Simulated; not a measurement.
# Which magnetic order has the lowest energy in KNiF₃?

KNiF₃, cubic, space group Pm3̄m (No. 221), a = 4.000 Å. Several collinear patterns were run to self-consistency, and a Heisenberg model was made from the exchange couplings of one of them. Level: PBE+U, with U = 6 eV on Ni d.

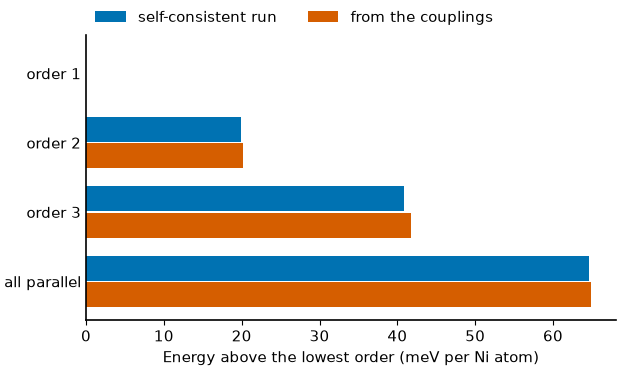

The table tells how many Ni neighbours at a given distance are antiparallel, for the strongest couplings that tell these orders apart (J in meV). Turning one neighbour from parallel to antiparallel adds 2J to the energy per atom.

| order | of 6 at 4.00 Å (J = −5.40) | of 12 at 5.66 Å (J = −0.09) | self-consistent (meV) | from couplings (meV) |
| --- | --- | --- | --- | --- |
| order 1 | 6 | 0 | 0.00 | 0.00 |
| order 2 | 4 | 8 | 19.9 | 20.2 |
| order 3 | 2 | 8 | 40.8 | 41.8 |
| all parallel | 0 | 0 | 64.6 | 64.8 |

Of the four collinear orders, order 1 is lowest, 19.9 meV under order 2. By the couplings that comes mainly from the neighbours at 4.00 Å, of which 6 point the other way in order 1 and 4 in order 2. The parallel order costs the most, 64.6 meV. Other patterns weren't tried. The couplings were taken from small rotations of the moments in the lowest state alone, yet they place the other orders to within 1.00 meV. The measured Néel temperature is about 245 K (arXiv:2110.13026).

Values given without a source come from calculations.

What the underlying runs cost (PBE+U, spin-polarised, KNiF3, cutoff 420 eV), all on 4 threads of Intel Xeon Platinum 8581C at 2.10GHz (Emerald Rapids), shared host:

| run | atoms | k-mesh | wall time |
| --- | --- | --- | --- |
| SCF | 5 | 6×6×6 | 2.5 s |
| SCF | 10 | 6×3×6 | 2.8 s |
| SCF | 10 | 3×6×6 | 4.3 s |
| SCF | 10 | 6×6×3 | 2.4 s |
| SCF, exchange couplings and bands, from a saved state | 10 | 3×6×6 | 3.2 min |

Each time is that of one step. Some steps read the files of earlier runs, which need not all be listed here.
